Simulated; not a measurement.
## VSe2 (P-3m1): Migdal–Eliashberg transition temperature

Aim: the phonon-mediated transition temperature of VSe2 (P-3m1) at ambient pressure, over a range of μ*. The cell shown first is a relaxed one, from steps not shown here.

Main program and level: unnamed code; DFT PBEsol, scalar-relativistic, plane waves, PAW; PAW set soft_1.

## (1) The cell after earlier relaxation steps

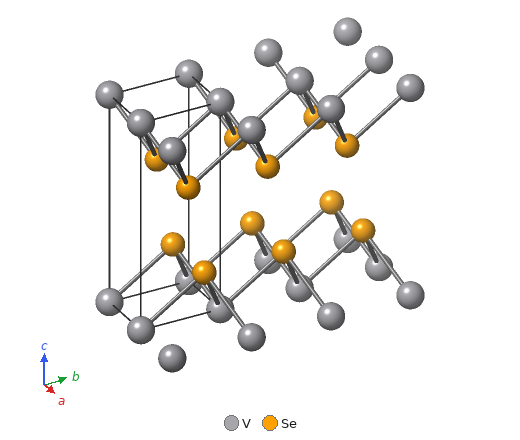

The cell as given, slightly off an axis (vanadium grey, selenium orange). 2×3×1 cells are drawn. Bonds to atoms that aren't drawn are left out. Some periodic images of atoms are drawn too.

Coordinates:

```cif
data_structure
_symmetry_space_group_name_H-M 'P 1'
_symmetry_Int_Tables_number 1
_cell_length_a 3.2742
_cell_length_b 3.2742
_cell_length_c 6.1494
_cell_angle_alpha 90.000
_cell_angle_beta 90.000
_cell_angle_gamma 120.000
_cell_volume 57.09
loop_
_atom_site_label
_atom_site_type_symbol
_atom_site_fract_x
_atom_site_fract_y
_atom_site_fract_z
_atom_site_occupancy
V1 V 0.00000 0.00000 0.00000 1
Se2 Se 0.33333 0.66667 0.25543 1
Se3 Se 0.66667 0.33333 0.74457 1
```

## (2) Resistivity: q 3×3×1, k 9×9×4, scattering 12×12×8

The run that gives the couplings also evaluates McMillan's and Allen and Dynes's formulas and, where asked, the Eliashberg equations, over a range of μ*.

File input.yaml:

```yaml
crystal:
  lattice:
    - [3.2741976385, 0.0, 0.0]
    - [-1.6370988193, 2.835538332, 0.0]
    - [0.0, 0.0, 6.1494211305]
  atoms:
    - { symbol: V, position: [0.0, 0.0, 0.0] }
    - { symbol: Se, position: [0.3333333333, 0.6666666667, 0.2554251729] }
    - { symbol: Se, position: [0.6666666667, 0.3333333333, 0.7445748271] }
kpoints:
  mp_grid: { grid: [9, 9, 4] }
hamiltonian:
  xc: pbesol
  pseudopotentials: { kind: paw, paw: { folder: soft_1 }, xc_functional: pbe }
scf:
  occupations: { method: methfessel_paxton, width: 0.2 }
output:
  eigenvalues: true
phonons:
  method: dfpt
  qmesh: [3, 3, 1]
  temperatures: { t_max: 1000, t_step: 50 }
  qpath:
    path:
      - [[0.0, 0.0, 0.0], [0.5, 0.0, 0.0], [0.33333333, 0.33333333, 0.0], [0.0, 0.0, 0.0], [0.0, 0.0, 0.5], [0.5, 0.0, 0.5], [0.33333333, 0.33333333, 0.5], [0.0, 0.0, 0.5]]
      - [[0.5, 0.0, 0.5], [0.5, 0.0, 0.0]]
      - [[0.33333333, 0.33333333, 0.5], [0.33333333, 0.33333333, 0.0]]
    npoints: 10
  electrical_resistivity:
    mesh: [12, 12, 8]
    temperatures: [20.0, 50.0, 77.0, 100.0, 150.0, 200.0, 300.0, 400.0, 600.0, 800.0]
  superconductivity: { mesh: [12, 12, 8] }
```

Command:

```
> dft run input.yaml --threads 4 --pin off --max-ram 12288MiB --backend cpu --events-out ev --progress --plain --runs-dir out
```

Numbers of over 12 decimals in the logs are rounded to 6 here.

The log of the run:

```text
Engine: dft, aarch64-unknown-linux-gnu
Pseudopotentials: kind: paw
Pseudopotential: V, paw, valence charge 13, recommended cutoff 420 eV (normal), soft_1/V.paw
Pseudopotential: Se, paw, valence charge 16, recommended cutoff 420 eV (normal), soft_1/Se.paw
Functional definition: PBEsol
  exchange = pbesol_x
  correlation = pbesol_c
Crystal: 3 atoms, lattice volume = 57.092 Å³
Basis set: ecut = 420 eV, 1149 PW (Γ), exchange–correlation on 48×48×90 points (8 copies of the dense FFT grid, shifted against one another)
Bands: 27, of which v1, the nominal top of the filled ones, is band 23 counted from 1 (22 counted from 0)
Symmetry: 12 space group operations
k-points: 43 of 324
Non-local potential: V, projectors of the file, l = 0: 3, l = 1: 2, l = 2: 3, l = 3: 1
Non-local potential: Se, projectors of the file, l = 0: 2, l = 1: 2, l = 2: 3, l = 3: 1
PAW form: soft (Blöchl's): semilocal exchange-correlation on the pseudo side does not see the compensation charge
PAW frozen core: V, regenerated for the run's functional, and the local potential with it (the file was generated under x = pbe(κ = 0.804, μ = 0.219515), c = pbe(β = 0.066725))
PAW frozen core: Se, regenerated for the run's functional, and the local potential with it (the file was generated under x = pbe(κ = 0.804, μ = 0.219515), c = pbe(β = 0.066725))
PAW one-centre angular grid: V, 590 points (default); XC on 64 Gauss nodes
PAW one-centre angular grid: Se, 590 points (default); XC on 64 Gauss nodes
Initial density: superposition of atomic densities (chi_scale 0.1, normalization cell, long waves kept (reshape's long-wave potential 0.13 eV rms))
Initial wavefunctions: pseudopotential atomic-orbital guess
Functional: x = pbesol(κ = 0.804, μ = 0.123457), c = pbesol(β = 0.046)
SCF iter   1: F=—  HF=-13745.205522 eV  |F-HF|=—  |Δ(HF+E_count)|=         —  Δρ=3.34e-1  dr2=1.38e2  ethr=3.10e-3  ⟨swp⟩=4.7  Hψ=4152  notcnv=0
preconditioner: auto → Kerker (q_TF=auto, 2.622 Å⁻¹)  [metal: Δε(μ)=0.115 eV  Ē_g=6.596 eV  σ=0.200 eV  W_gap=0.44  n_scr=22 (ndim 8)  ℏωp=20.3 eV  f_vac=0.010  D(μ)=1.97/eV (n_scr^D=22)]
SCF iter   2: F=—  HF=-13738.865759 eV  |F-HF|=—  |Δ(HF+E_count)|=    6.34e0  S|Δr|=    0.00e0  Δρ=1.35e-1  dr2=3.16e1  ethr=3.10e-3  ⟨swp⟩=3.0  Hψ=2286  notcnv=0  defer=9
SCF iter   3: F=—  HF=-13736.333191 eV  |F-HF|=—  |Δ(HF+E_count)|=    2.53e0  S|Δr|=    0.00e0  Δρ=4.01e-2  dr2=3.88e0  ethr=3.10e-3  ⟨swp⟩=2.8  Hψ=1876  notcnv=0
SCF iter   4: F=—  HF=-13735.960347 eV  |F-HF|=—  |Δ(HF+E_count)|=   3.73e-1  S|Δr|=    0.00e0  Δρ=1.06e-2  dr2=2.35e-1  ethr=3.10e-3  ⟨swp⟩=2.0  Hψ=1661  notcnv=0
SCF iter   5: F=—  HF=-13735.905934 eV  |F-HF|=—  |Δ(HF+E_count)|=   5.44e-2  S|Δr|=    0.00e0  Δρ=5.34e-3  dr2=2.94e-2  ethr=5.23e-4  ⟨swp⟩=2.0  Hψ=1655  notcnv=0
SCF iter   6: F=—  HF=-13735.901033 eV  |F-HF|=—  |Δ(HF+E_count)|=   4.90e-3  S|Δr|=    0.00e0  Δρ=2.72e-3  dr2=4.80e-3  ethr=6.53e-5  ⟨swp⟩=2.0  Hψ=1439  notcnv=0
SCF iter   7: F=—  HF=-13735.900954 eV  |F-HF|=—  |Δ(HF+E_count)|=   7.82e-5  S|Δr|=    0.00e0  Δρ=9.66e-4  dr2=7.00e-4  ethr=1.07e-5  ⟨swp⟩=2.8  Hψ=2088  notcnv=0
SCF iter   8: F=—  HF=-13735.900970 eV  |F-HF|=—  |Δ(HF+E_count)|=   1.52e-5  S|Δr|=    0.00e0  Δρ=3.08e-4  dr2=8.20e-5  ethr=1.56e-6  ⟨swp⟩=2.0  Hψ=2055  notcnv=0
SCF iter   9: F=—  HF=-13735.900961 eV  |F-HF|=—  |Δ(HF+E_count)|=   8.33e-6  S|Δr|=    0.00e0  Δρ=8.65e-5  dr2=5.00e-6  ethr=1.82e-7  ⟨swp⟩=2.0  Hψ=2070  notcnv=0
SCF iter  10: F=—  HF=-13735.900968 eV  |F-HF|=—  |Δ(HF+E_count)|=   6.64e-6  S|Δr|=    0.00e0  Δρ=4.23e-5  dr2=1.17e-6  ethr=1.11e-8  ⟨swp⟩=3.0  Hψ=2243  notcnv=0
[...]
SCF 1 converged in 15 iterations: F = -13735.900964 eV  dr2 = 2.34e-12
  greatest PAW one-centre occupation: 1.000 electrons in one spin orbital (limit 2), on the Se atom at site 2 (counted from 0), in its partial waves of l = 2
phonons: the bands overlap, so this run is a metal and interpolates without the dipole-dipole term. If the crystal is really an insulator or semiconductor, its LO-TO splitting is missing
NSCF: frozen V_eff on 43 k-points
NSCF: frozen V_eff on 95 k-points
DFPT response loops at q = (0, 0, 0) (fractional): preconditioner auto → Kerker (q_TF=auto, 2.622 Å⁻¹) (partly filled bands, converged f_vac=0.026); β = 1.00, the filter's whole step (`scf.mixing.beta` (0.50) is not read by the response loops under this deck's `scf.mixing.preconditioner`; to damp them name `kerker` or `kerker_dos`, under which they read `scf.mixing.beta`, and type it under 1.00, their step now; both keys bind the ground state too); Broyden in place of MSR1
NSCF: frozen V_eff on 360 k-points
DFPT response loops at q = (0, 0.333333, 0) (fractional): mixed as the last ones told, above
NSCF: frozen V_eff on 342 k-points
DFPT response loops at q = (0.333333, 0.333333, 0) (fractional): mixed as the last ones told, above
[...]
SCF iter   6: F=—  HF=-13735.901033 eV  |F-HF|=—  |Δ(HF+E_count)|=   4.90e-3  S|Δr|=    0.00e0  Δρ=2.72e-3  dr2=4.80e-3  ethr=6.53e-5  ⟨swp⟩=2.0  Hψ=1439  notcnv=0
SCF iter   7: F=—  HF=-13735.900954 eV  |F-HF|=—  |Δ(HF+E_count)|=   7.82e-5  S|Δr|=    0.00e0  Δρ=9.66e-4  dr2=7.00e-4  ethr=1.07e-5  ⟨swp⟩=2.8  Hψ=2088  notcnv=0
SCF iter   8: F=—  HF=-13735.900970 eV  |F-HF|=—  |Δ(HF+E_count)|=   1.52e-5  S|Δr|=    0.00e0  Δρ=3.08e-4  dr2=8.20e-5  ethr=1.56e-6  ⟨swp⟩=2.0  Hψ=2055  notcnv=0
SCF iter   9: F=—  HF=-13735.900961 eV  |F-HF|=—  |Δ(HF+E_count)|=   8.33e-6  S|Δr|=    0.00e0  Δρ=8.65e-5  dr2=5.00e-6  ethr=1.82e-7  ⟨swp⟩=2.0  Hψ=2070  notcnv=0
SCF iter  10: F=—  HF=-13735.900968 eV  |F-HF|=—  |Δ(HF+E_count)|=   6.64e-6  S|Δr|=    0.00e0  Δρ=4.23e-5  dr2=1.17e-6  ethr=1.11e-8  ⟨swp⟩=3.0  Hψ=2243  notcnv=0
SCF iter  11: F=—  HF=-13735.900964 eV  |F-HF|=—  |Δ(HF+E_count)|=   4.03e-6  S|Δr|=    0.00e0  Δρ=1.04e-5  dr2=9.47e-8  ethr=2.60e-9  ⟨swp⟩=2.0  Hψ=1428  notcnv=0
SCF iter  12: F=—  HF=-13735.900964 eV  |F-HF|=—  |Δ(HF+E_count)|=   2.26e-8  S|Δr|=    0.00e0  Δρ=2.24e-6  dr2=3.72e-9  ethr=2.10e-10  ⟨swp⟩=2.5  Hψ=1767  notcnv=0
SCF iter  13: F=—  HF=-13735.900964 eV  |F-HF|=—  |Δ(HF+E_count)|=   1.32e-9  S|Δr|=    0.00e0  Δρ=7.40e-7  dr2=3.46e-10  ethr=8.28e-12  ⟨swp⟩=2.0  Hψ=1567  notcnv=0
SCF iter  14: F=—  HF=-13735.900964 eV  |F-HF|=—  |Δ(HF+E_count)|=  4.73e-11  S|Δr|=    0.00e0  Δρ=2.06e-7  dr2=3.48e-11  ethr=1.00e-12  ⟨swp⟩=2.1  Hψ=1452  notcnv=0
SCF iter  15: F=-13735.900964 eV  HF=-13735.900964 eV  |F-HF|=3.64e-12  |Δ(HF+E_count)|=  1.82e-12  S|Δr|=    0.00e0  Δρ=8.72e-8  dr2=2.35e-12  ethr=1.00e-12  ⟨swp⟩=3.0  Hψ=2819  notcnv=0
SCF 2 converged in 15 iterations: F = -13735.900964 eV  dr2 = 2.35e-12
[...]
400.00      2.0962e2              no      1.6076e2      1.6076e2      3.0734e2        2.5297e2          1.8667e2
    600.00      3.2696e2              no      2.4647e2      2.4647e2      4.8794e2        3.9444e2          2.9103e2
    800.00      4.4975e2              no      3.3403e2      3.3403e2      6.8120e2        5.4424e2          4.0014e2
  mean free path at 20 K (of a tensor a third of its trace): 257 nm by what each carries, 126 by the Fermi surface alone
  Hall coefficient in a weak field at 20 K (a third of the trace): (none: it, or that of a finer mesh, parts from a neighbouring mesh's by over half of the finer one's) (as a tensor it moves by 261.4 % between the two finest meshes); by each state's relaxation time: 4.170e-10 m³/C; by a constant relaxation time: 1.488e-10 m³/C
  mean free path at 50 K (of a tensor a third of its trace): 17.8 nm by what each carries, 12.5 by the Fermi surface alone
  Hall coefficient in a weak field at 50 K (a third of the trace): 2.684e-10 m³/C (as a tensor it moves by 23.8 % between the two finest meshes); by each state's relaxation time: 2.635e-10 m³/C; by a constant relaxation time: 1.484e-10 m³/C
  mean free path at 77 K (of a tensor a third of its trace): 7.59 nm by what each carries, 5.83 by the Fermi surface alone
  Hall coefficient in a weak field at 77 K (a third of the trace): 2.714e-10 m³/C (as a tensor it moves by 26.9 % between the two finest meshes); by each state's relaxation time: 2.449e-10 m³/C; by a constant relaxation time: 1.481e-10 m³/C
  mean free path at 100 K (of a tensor a third of its trace): 4.89 nm by what each carries, 3.91 by the Fermi surface alone
  Hall coefficient in a weak field at 100 K (a third of the trace): 2.674e-10 m³/C (as a tensor it moves by 26.8 % between the two finest meshes); by each state's relaxation time: 2.361e-10 m³/C; by a constant relaxation time: 1.479e-10 m³/C
  mean free path at 150 K (of a tensor a third of its trace): 2.71 nm by what each carries, 2.26 by the Fermi surface alone
  Hall coefficient in a weak field at 150 K (a third of the trace): 2.610e-10 m³/C (as a tensor it moves by 26.7 % between the two finest meshes); by each state's relaxation time: 2.263e-10 m³/C; by a constant relaxation time: 1.477e-10 m³/C
  mean free path at 200 K (of a tensor a third of its trace): 1.88 nm by what each carries, 1.59 by the Fermi surface alone
  Hall coefficient in a weak field at 200 K (a third of the trace): 2.583e-10 m³/C (as a tensor it moves by 27.0 % between the two finest meshes); by each state's relaxation time: 2.224e-10 m³/C; by a constant relaxation time: 1.475e-10 m³/C
  mean free path at 300 K (of a tensor a third of its trace): 1.19 nm by what each carries, 1.00 by the Fermi surface alone
  Hall coefficient in a weak field at 300 K (a third of the trace): 2.580e-10 m³/C (as a tensor it moves by 28.0 % between the two finest meshes); by each state's relaxation time: 2.210e-10 m³/C; by a constant relaxation time: 1.475e-10 m³/C
  mean free path at 400 K (of a tensor a third of its trace): 0.874 nm by what each carries, 0.729 by the Fermi surface alone
  Hall coefficient in a weak field at 400 K (a third of the trace): 2.618e-10 m³/C (as a tensor it moves by 29.0 % between the two finest meshes); by each state's relaxation time: 2.238e-10 m³/C; by a constant relaxation time: 1.479e-10 m³/C
  mean free path at 600 K (of a tensor a third of its trace): 0.581 nm by what each carries, 0.469 by the Fermi surface alone
  Hall coefficient in a weak field at 600 K (a third of the trace): 2.771e-10 m³/C (as a tensor it moves by 30.9 % between the two finest meshes); by each state's relaxation time: 2.360e-10 m³/C; by a constant relaxation time: 1.497e-10 m³/C
  mean free path at 800 K (of a tensor a third of its trace): 0.442 nm by what each carries, 0.342 by the Fermi surface alone
  Hall coefficient in a weak field at 800 K (a third of the trace): 2.983e-10 m³/C (as a tensor it moves by 31.4 % between the two finest meshes); by each state's relaxation time: 2.525e-10 m³/C; by a constant relaxation time: 1.523e-10 m³/C
  the resistivity times a path that all electrons share, by the Fermi surface of the deck's mesh alone (a third of the trace): 1.597e-15 Ω·m²
  not converged in the mesh (λ; λ_tr; the resistivity at 20 K by 517.09 %; the resistivity at 50 K by 239.45 %; the resistivity at 77 K by 192.61 %; the resistivity at 100 K by 173.25 %; the resistivity at 150 K by 154.52 %; the resistivity at 200 K by 147.14 %; the resistivity at 300 K by 139.70 %; the resistivity at 400 K by 133.84 %; the resistivity at 600 K by 125.98 %; the resistivity at 800 K by 123.03 %): betw [...]
  vibrations of 9 cells: unjudged by the run; compare a larger repeat
  the changes of the potential over all sites missed a rigid shift's by 0.00 % (the site terms' by 0.09 %)
  between the force constants' wavevectors the phonons are obtained by Fourier interpolation alone: along a vector of fewer than three repeats the shortest translation of the supercell is 6.149 Å, and under 7.500 Å the phonon self-energy is left out by default: enlarge phonons.supercell (under dfpt, phonons.qmesh)
--- Superconductivity: potentials and phonons of a 3×3×1 supercell ---
           mesh         λ    ħω_log (meV)  μ* declared at (meV)
        12×12×8    1.3104           9.346               14.731
          6×6×4    1.5734           5.714               12.041
  λ by the species' shares of the modes' patterns: V 0.6161, Se 0.6943
  with the Fermi level up to 46.1 meV (the hardest mode) off, states and modes as they are: density of states 1.1874 to 1.2694 /eV of one spin and cell, λ 1.2466 to 1.3397
  transition temperature on the deck's mesh (K), isotropic and anisotropic, restricted to the Fermi surface (FSR) and over the full bandwidth (FBW), and the last with the density of states resolved in a narrower window:
        μ*   McMillan   Allen–Dynes      iso. FSR      iso. FBW    aniso. FSR    aniso. FBW  narrow window
      0.08     11.499        13.028        12.786        12.727        13.741        13.690         13.673
      0.10     10.762        12.047        11.610        11.555        12.639        12.596         12.581
      0.12     10.029        11.111        10.498        10.447        11.603        11.568         11.555
      0.13      9.664        10.658         9.966         9.916        11.109        11.077         11.067
      0.14      9.300        10.214         9.450         9.402        10.632        10.603         10.595
      0.16      8.579         9.350         8.466         8.420         9.725         9.701          9.698
      0.20      7.165         7.713         6.689         6.646         8.095         8.079          8.086
  isotope coefficients −∂ln Tc/∂ln M under μ* = 0.13, the force constants as they are, of the isotropic transitions restricted to the Fermi surface and over the full bandwidth: V 0.297 and 0.297, Se 0.158 and 0.158
  gaps at the Fermi level over the full bandwidth under μ* = 0.1, 3.149 K: 1.216 to 3.278 meV
  gaps at the Fermi level over the full bandwidth under μ* = 0.13, 2.769 K: 0.947 to 2.848 meV
  gaps at the Fermi level over the full bandwidth under μ* = 0.16, 2.425 K: 0.718 to 2.458 meV
  not converged in the mesh (λ, the transition temperature): between neighbouring meshes, the two finest first, λ moves by 20.06 % and the anisotropic transition temperature over the full bandwidth at μ* = 0.13 by 14.66 %; converged means that the two finest part by at most 2.00 % and 5.00 %
  vibrations of 9 cells: unjudged by the run; compare a larger repeat
  the changes of the potential over all sites missed a rigid shift's by 0.00 % (the site terms' by 0.09 %)
  between the force constants' wavevectors the phonons are obtained by Fourier interpolation alone: along a vector of fewer than three repeats the shortest translation of the supercell is 6.149 Å, and under 7.500 Å the phonon self-energy is left out by default: enlarge phonons.supercell (under dfpt, phonons.qmesh)
[key lines of the parts left out:]
SCF converged after 15 iterations
Free energy (F): -13735.900964 eV
Fermi energy:    11.131738 eV
```

The job ended after 2.3 min (4 threads of Arm Neoverse V2, shared host; peak memory 0.95 GiB; 8.8 min of CPU time).

Reading the cycles: dr2 is the Hartree energy of the density residual (eV), the measure of convergence; HF is the Harris–Foulkes estimate of the energy, which meets the free energy F at convergence.

This step gave:

* volume per atom: 19.03 Å³/atom
* metallic on mesh: yes
* gap on the k-mesh: 0 eV
* zero point energy: 0.09552 eV/cell
* share of imaginary modes in the plain interpolation between solved wavevectors: 0
* highest frequency, solved or plainly interpolated: 372 cm⁻¹
* Debye temperature (second moment): 346 K
* resistivity at 300 K: 152.5 μΩ cm, mean of the axes
* coupling constant λ: 1.31
* density of states at the Fermi level: 1.256 states/eV a spin and cell
* log mean phonon energy ħω_log: 9.346 meV
* transport coupling constant λ_tr: 2.032, 2.032, 1.26 (xx, yy, zz)
* Drude plasma energy: 4.186, 4.186, 2.341 eV (xx, yy, zz)
* resistivity times mean free path: 10.62, 10.62, 26.66 × 10⁻¹⁶ Ω m² (xx, yy, zz)
* second-moment phonon energy ħω₂: 14.73 meV

Transition temperatures:

```tsv
μ*	McMillan Tc (K)	Allen–Dynes Tc (K)	isotropic Fermi-surface Tc (K)	isotropic full bandwidth Tc (K)	anisotropic Fermi-surface Tc (K)	anisotropic full bandwidth Tc (K)	anisotropic narrow window Tc (K)
0.08	11.5	13	12.8	12.7	13.7	13.7	13.7
0.1	10.8	12	11.6	11.6	12.6	12.6	12.6
0.12	10	11.1	10.5	10.4	11.6	11.6	11.6
0.13	9.66	10.7	9.97	9.92	11.1	11.1	11.1
0.14	9.3	10.2	9.45	9.4	10.6	10.6	10.6
0.16	8.58	9.35	8.47	8.42	9.72	9.7	9.7
0.2	7.16	7.71	6.69	6.65	8.1	8.08	8.09
```

(Continued in part 2 of 2.)

[Logs are printed without paths, hosts, clocks, repeated set-up lines and the standing remarks that a program may print on its own settings, such as how far it seeks lower states.]

[Hosts, paths, dates, database ids (printed as entryN), source tags and the programs' standing remarks are cut or masked in the printed files.]
